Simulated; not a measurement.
## Single-point calculation of LiBSiH$_{5}$O (charge +1)

System: LiBSiH$_{5}$O, charge +1.
Method: RKS PBE0-D4/def2-TZVPP.

The geometry comes from this level: PBE0-D4/def2-TZVP.

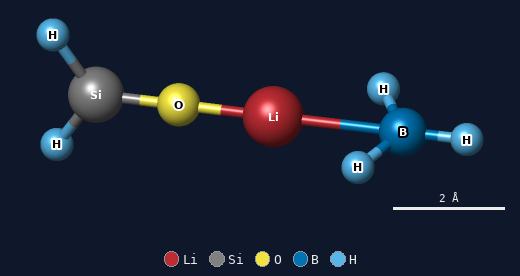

Figure 1. The input geometry (ball-and-stick view, seen at a tilt). Sticks mark near contacts. Bond lengths as drawn: B–H 1.18 to 1.21 Å, B–Li 2.41 Å, H–Si 1.47 Å, Li–O 1.75 Å and O–Si 1.53 Å.

### Input file
```yaml
crystal:
  periodic: [false, false, false]
  atoms:
    - {symbol: Li, position_ang: [-0.066090, 0.394219, 0.048659]}
    - {symbol: Si, position_ang: [0.676033, -2.801550, 0.122997]}
    - {symbol: O, position_ang: [0.331418, -1.310462, 0.090890]}
    - {symbol: B, position_ang: [-0.602181, 2.738439, 0.005362]}
    - {symbol: H, position_ang: [1.723899, -3.323313, 1.019946]}
    - {symbol: H, position_ang: [-0.028405, -3.766086, -0.742077]}
    - {symbol: H, position_ang: [-1.114996, 2.020775, 0.826575]}
    - {symbol: H, position_ang: [-0.864735, 3.890142, -0.015436]}
    - {symbol: H, position_ang: [0.177157, 2.286252, -0.794988]}
basis:
  gaussian: {orbitals: def2-TZVPP}
total_charge: 1
hamiltonian: {xc: pbe0, dispersion: d4}
output: {orbitals: {seedname: orbitals}}
```

Run on 2 threads of Arm Neoverse V2, 23 GiB of memory available, shared host.

Launch command:
```bash
dft run in.yaml --threads 2 --pin off --events-out ev --progress --plain --max-ram 4352MiB
```

### Output
```
Functional definition: PBE0
  name "PBE0"
  cite "Adamo & Barone, J. Chem. Phys. 110, 6158 (1999) doi:10.1063/1.478522"
  cite "Perdew, Burke & Ernzerhof, Phys. Rev. Lett. 77, 3865 (1996) doi:10.1103/PhysRevLett.77.3865"
  parent pbe
  parameter a = 0.25
  parameter kappa = 0.804
  parameter beta = 0.06672455060314922
  exchange = (1 - a)*pbe_x(kappa = kappa, mu = beta*pi^2/3) + a*exact_x
  correlation = pbe_c(beta = beta)
1051 factors; their error is unknown
mean field evaluation 1: about -10859.4846 eV, gradient 9.7e1 eV
mean field evaluation 2: about -10740.5226 eV, gradient 2.0e2 eV
mean field evaluation 4: about -10875.3224 eV, gradient 9.2e0 eV
mean field evaluation 8: about -10875.5557 eV, gradient 6.0e-2 eV
mean field -10875.57073089 eV, -399.6698526335 hartree, gradient 6.5e-5 eV, S^2 0.000000; 0 other end points of the search recorded, 0 dependent functions left out
reference -10875.57077343 eV, -399.6698541970 hartree; 17, 17 occupied and 176, 176 virtual orbitals, 1051 factors
Total energy: -10875.65152793 eV, -399.6728218699 hartree
```

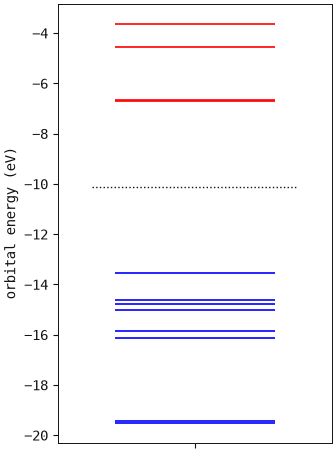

Figure 2. Orbital energies near the frontier; the dotted line parts filled from empty levels, and levels within 0.02 eV of each other stand side by side. Highest filled −13.55 eV, lowest empty −6.70 eV, 6.85 eV apart.

### Key numbers

```tsv
quantity	value
outcome	converged
total energy	−10875.6515 eV
mean-field energy	−10875.5708 eV
dispersion energy	−0.0808 eV
SCF solution under orbital rotations	stable
HOMO	−13.55 eV
LUMO	−6.70 eV
wall time	2.1 s (CPU time 3.9 s)
peak memory	0.31 GiB
```
